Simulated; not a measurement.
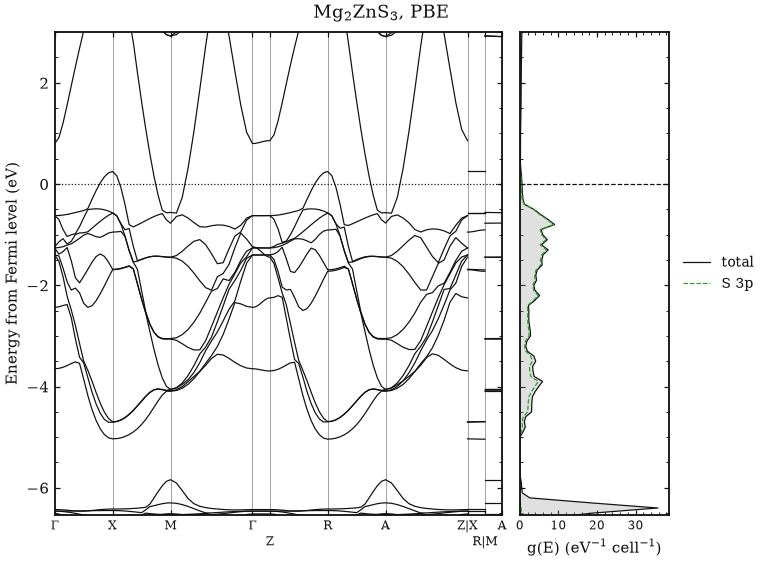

Band structure and density of states. Energies are counted from the Fermi level. The partial curves are projected on Löwdin-orthogonalised atomic shells.

Q: What lattice type does the k path imply?

A: A primitive tetragonal lattice: the path Γ–X–M–Γ–Z–R–A–Z|X–R|M–A runs through the special points of its Brillouin zone.

The material is Mg₂ZnS₃, space group P-4m2, 6 atoms in the cell; a = 3.51 Å, b = 3.51 Å, c = 11.73 Å, α = 90.00°, β = 90.00°, γ = 90.00°.

Method: DFT PBE, scalar-relativistic, plane waves, PAW, no spin polarisation, 10×10×4 k mesh, 420 eV cutoff, Gaussian smearing of 0.1 eV.

Q: Is there a gap at the Fermi level?

A: A metal: 2 bands cross the Fermi level along this path.

Q: Which levels at X lie nearest to the Fermi level?

A: At X the nearest levels lie 0.57 eV below and 0.25 eV above the Fermi level.

The structure is an invented one, so it need not be a known or stable phase.

Time and hardware: the PBE single point behind this (6 atoms in its input) took 73 s of wall time on one thread of Intel Xeon 6975P-C (Granite Rapids), with a peak memory of 0.74 GiB. The host was shared, and the program was a development build.
